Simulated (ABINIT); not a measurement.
# LiH (Fm-3m): G0W0 in ABINIT against the exchange cutoff, part 2 of 2

Aim: move the exchange cutoff of a G0W0 run on LiH (Fm-3m) over a wide range.

ABINIT 10.8.3; PBE and many-body steps on it, plane waves. Known limits of the many-body steps: not at the basis limit.

So far. Step 2 (Screening, 6×6×6 mesh, 29 bands, screening to 130.6 eV): Local fields lower ε∞ by 9 %.

The database entry behind the starting cell differs from later determinations by our own check (the deuteride, about 0.2 % short), so it need not match the best structure at ambient conditions.

### Step 5. 13.2 Ha

Level of this step: G0W0 on PBE, plane waves, norm-conserving pseudopotentials (ABINIT).

The self-energy is evaluated for the states that the input lists, and the levels follow from it, in one-shot runs by the linearised quasiparticle equation.

File run.abi:

```
acell 3*1.0 Angstrom
rprim 
  0.000000000000 2.036750000000 2.036750000000
  2.036750000000 -0.000000000000 2.036750000000
  2.036750000000 2.036750000000 -0.000000000000
ntypat 2
znucl 3 1
natom 2
typat 1 2
xred 
  0.000000000000 0.000000000000 0.000000000000
  0.500000000000 0.500000000000 0.500000000000
pp_dirpath "pseudos"
pseudos "Li.upf, H.upf"
ecut 33
ngkpt 6 6 6
nshiftk 1
shiftk 0 0 0
kptopt 1
chksymbreak 0
istwfk *1
occopt 1
irdwfk 1
optdriver 4
nband 29
gwcalctyp 0
ecutsigx 13.2
symsigma 1
nkptgw 2
kptgw 
  0.5000000000 0.5000000000 0.0000000000
  0.0000000000 0.0000000000 0.0000000000
bdgw 
  1 5
  1 6
ecuteps 4.8
irdscr 1
ppmodel 1
indata_prefix "in"
outdata_prefix "out"
tmpdata_prefix "tmp"
```

The run is started by

```console
$ OMP_NUM_THREADS=1 mpirun -n 4 abinit run.abi > log
```

Output:

```text
.Version 10.8.3 of ABINIT. v10.8.2 released Aug 2026.

 Symmetries : space group Fm -3 m (#225); Bravais cF (face-center cubic)
[... echo of the input left out ...]
== DATASET  1 ==================================================================
-   mpi_nproc: 4, omp_nthreads: 1 (-1 if OMP is not activated)

--- !DatasetInfo
iteration_state: {dtset: 1, }
dimensions: {natom: 2, nkpt: 16, mband: 29, nsppol: 1, nspinor: 1, nspden: 1, mpw: 1056, }
cutoff_energies: {ecut:  33.0, pawecutdg:  -1.0, }
[...]
Band     E0 <VxcDFT>   SigX SigC(E0)      Z dSigC/dE  Sig(E)    E-E0       E
[...]
5  17.057  -8.963  -2.420  -5.275   0.695  -0.439  -8.083   0.881  17.937
        6  17.057  -8.963  -2.420  -5.275   0.695  -0.439  -8.083   0.881  17.937

== END DATASET(S) ==============================================================
================================================================================

 -outvars: echo values of variables after computation  --------
           etotal      0.0000000000E+00
            nband          29
             nkpt          16
          spgroup         225
 [... the other variables as echoed above ...]

 Calculation completed.
```

The job ended after 3 s (4 MPI ranks of Arm Neoverse N1, shared host; peak memory 0.1 GiB).

This step gave:

```yaml
g0w0_gap_on_the_points_computed: 4.822 eV
starting_gap_on_the_mesh: 3.022 eV
k_of_the_valence_top: 0.5, 0.5, 0
k_of_the_conduction_bottom: 0.5, 0.5, 0
least_direct_g0w0_gap_on_the_computed_points: 4.822 eV
```

The gap on the mesh goes from 3.02 eV to 4.82 eV, a correction of +1.80 eV.

### Step 6. 23.1 Ha

run.abi, as its differences from that of step 5:

```diff
@@ -26,3 +26,3 @@
 gwcalctyp 0
-ecutsigx 13.2
+ecutsigx 23.1
 symsigma 1
```

Output:

```text
.Version 10.8.3 of ABINIT. v10.8.2 released Aug 2026.

 Symmetries : space group Fm -3 m (#225); Bravais cF (face-center cubic)
[... echo of the input left out ...]
== DATASET  1 ==================================================================
-   mpi_nproc: 4, omp_nthreads: 1 (-1 if OMP is not activated)

--- !DatasetInfo
iteration_state: {dtset: 1, }
dimensions: {natom: 2, nkpt: 16, mband: 29, nsppol: 1, nspinor: 1, nspden: 1, mpw: 1056, }
cutoff_energies: {ecut:  33.0, pawecutdg:  -1.0, }
[...]
Band     E0 <VxcDFT>   SigX SigC(E0)      Z dSigC/dE  Sig(E)    E-E0       E
[...]
5  17.057  -8.963  -2.436  -5.275   0.695  -0.439  -8.093   0.870  17.926
        6  17.057  -8.963  -2.436  -5.275   0.695  -0.439  -8.093   0.870  17.926

== END DATASET(S) ==============================================================
================================================================================

 -outvars: echo values of variables after computation  --------
           etotal      0.0000000000E+00
            nband          29
             nkpt          16
          spgroup         225
 [... the other variables as echoed above ...]

 Calculation completed.
```

It took 3 s on 4 MPI ranks; peak memory 0.1 GiB.

This step gave:

```yaml
g0w0_gap_on_the_points_computed: 4.827 eV
starting_gap_on_the_mesh: 3.022 eV
k_of_the_valence_top: 0.5, 0.5, 0
k_of_the_conduction_bottom: 0.5, 0.5, 0
least_direct_g0w0_gap_on_the_computed_points: 4.827 eV
```

Against the run before, the gap moves by +0.005 eV.

### Step 7. 33 Ha

run.abi, as its differences from that of step 6:

```diff
@@ -26,3 +26,3 @@
 gwcalctyp 0
-ecutsigx 23.1
+ecutsigx 33
 symsigma 1
```

Output:

```text
.Version 10.8.3 of ABINIT. v10.8.2 released Aug 2026.

 Symmetries : space group Fm -3 m (#225); Bravais cF (face-center cubic)
[... echo of the input left out ...]
== DATASET  1 ==================================================================
-   mpi_nproc: 4, omp_nthreads: 1 (-1 if OMP is not activated)

--- !DatasetInfo
iteration_state: {dtset: 1, }
dimensions: {natom: 2, nkpt: 16, mband: 29, nsppol: 1, nspinor: 1, nspden: 1, mpw: 1056, }
cutoff_energies: {ecut:  33.0, pawecutdg:  -1.0, }
[...]
Band     E0 <VxcDFT>   SigX SigC(E0)      Z dSigC/dE  Sig(E)    E-E0       E
[...]
5  17.057  -8.963  -2.437  -5.275   0.695  -0.439  -8.094   0.869  17.926
        6  17.057  -8.963  -2.437  -5.275   0.695  -0.439  -8.094   0.869  17.926

== END DATASET(S) ==============================================================
================================================================================

 -outvars: echo values of variables after computation  --------
           etotal      0.0000000000E+00
            nband          29
             nkpt          16
          spgroup         225
 [... the other variables as echoed above ...]

 Calculation completed.
```

Wall time 3.1 s (4 MPI ranks); peak memory 0.37 GiB; 12 s of CPU time.

Numbers from this step:

```
G0W0 gap on the points computed              : 4.826 eV
starting gap on the mesh                     : 3.022 eV
k of the valence top                         : 0.5, 0.5, 0
k of the conduction bottom                   : 0.5, 0.5, 0
least direct G0W0 gap on the computed points : 4.826 eV
```

Against the run before, the gap moves by −0.001 eV.

### Step 8. Side by side

Times are wall times on 4 MPI ranks of Arm Neoverse N1, shared host, good to a factor of about two. A run's time includes the screening step that it read.

| run | mesh | bands | screening cutoff (eV) | DFT gap (eV) | gap on the mesh (eV) | direct (eV) | ε∞ used | time |
| --- | --- | --- | --- | --- | --- | --- | --- | --- |
| 3.3 Ha | 6×6×6 | 29 | 130.6 | 3.022 | 4.594 | 4.594 | 4.18 | 7.7 s |
| 6.6 Ha | 6×6×6 | 29 | 130.6 | 3.022 | 4.803 | 4.803 | 4.18 | 8.2 s |
| 13.2 Ha | 6×6×6 | 29 | 130.6 | 3.022 | 4.822 | 4.822 | 4.18 | 8.2 s |
| 23.1 Ha | 6×6×6 | 29 | 130.6 | 3.022 | 4.827 | 4.827 | 4.18 | 8.2 s |
| 33 Ha | 6×6×6 | 29 | 130.6 | 3.022 | 4.826 | 4.826 | 4.18 | 8.3 s |

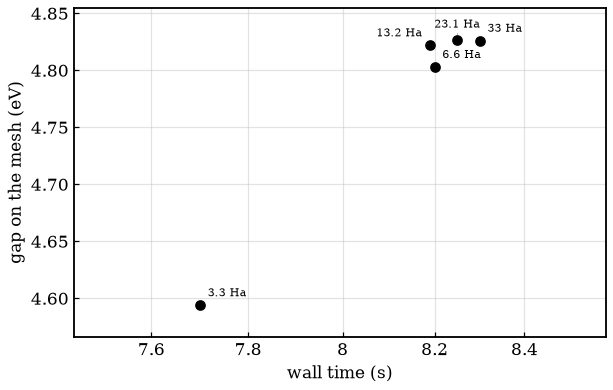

Result against wall time.

### Step 9. Summary of results

```
3.3 Ha       : 4.594 eV
6.6 Ha       : 4.803 eV
13.2 Ha      : 4.822 eV
23.1 Ha      : 4.827 eV
33 Ha        : 4.826 eV
known limits : not at the basis limit
```

**Reading.** The setting moved: exchange cutoff. From 3.3 Ha to 33 Ha the gap moves by +0.23 eV. It holds to 0.03 eV from 6.6 Ha on. Bands and screening cutoff are coupled, so a series along one setting does not show full convergence. Below the screening cutoff the correlation part is cut too. Bands and cutoff are finite, so the gap is not at the basis limit. The miss can reach some tenths of an eV and take either sign; the mesh is an error of its own. In the G0W0 runs levels were corrected at 2 k points alone, so a gap called «on the mesh» is the least over those, and an edge elsewhere would be missed.

[Paths, hosts, dates, memory and timing lines, banners, echoed tables and standing remarks are left out of the program output.]

[Logs are printed without paths, hosts, clocks, repeated set-up lines and the standing remarks that a program may print on its own settings, such as how far it seeks lower states.]

[Runs of the session that timed out or met a known fault of the program may be left out.]

[Hosts, paths, dates, database ids (printed as entryN), source tags and the programs' standing remarks are cut or masked in the printed files.]

[G0W0 gaps are taken among the corrected bands and points alone; a level outside them can change the order at an edge.]

[Where the unnamed code stands beside ABINIT at settings called matched, ABINIT's density can come from a denser mesh and the files from another edition; pairs whose starting gaps differed by over 0.03 eV were left out, so agreement reads better than it is.]
